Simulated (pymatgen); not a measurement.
# X-ray and neutron powder patterns of Fe₂N

Fe₂N in the trigonal space group P3̄m1, a = 2.827 Å and c = 4.193 Å (computed by DFT). The two patterns below are simulations from the same structure, for Cu Kα radiation (1.5418 Å) and neutrons of 1.594 Å (without magnetic scattering). The axis d doesn’t depend on the wavelength, so lines of the same planes stand at the same place.

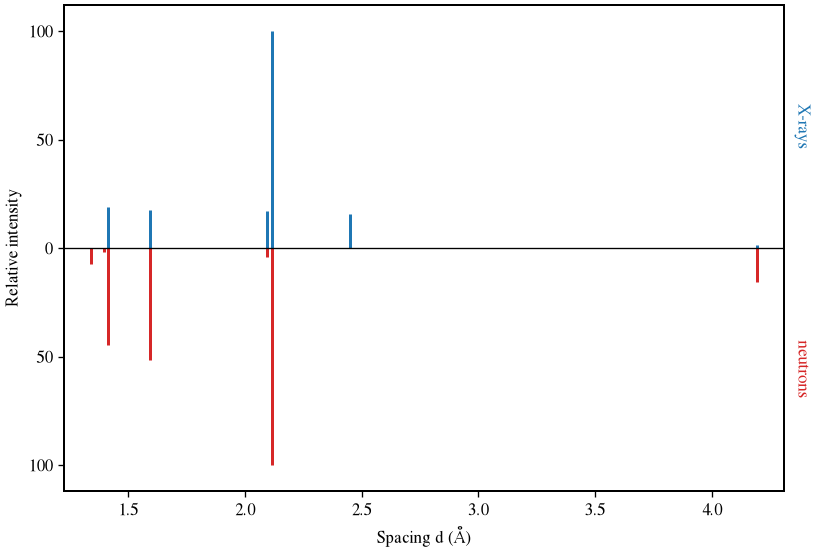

(101), at d = 2.115 Å, is the strongest line with both in the range shown. (012) goes from 18 % with X-rays to 52 % with neutrons. X-rays scatter from electrons, so Fe with 26 of them outweighs N with 7, and the atoms' scattering falls off towards small d. Neutrons scatter from nuclei, without such a fall-off, and with scattering lengths that have nothing to do with the number of electrons: 9.4 fm for Fe and 9.4 fm for N. The X-ray pattern was computed with the atoms at rest, the neutron pattern with B factors of 1.5 to 1.7 Å². Both patterns are scaled to their strongest line in the range shown; lines under about 0.5 % are missing. Whether Fe₂N takes this structure at room conditions isn't tested here.

Wall times of the underlying runs (pymatgen, Fe2N), all on 1 thread of Arm Neoverse V2, shared host:

| run | wall time |
| --- | --- |
| X-ray powder pattern | 1.3 s |
| neutron powder pattern | 1.3 s |
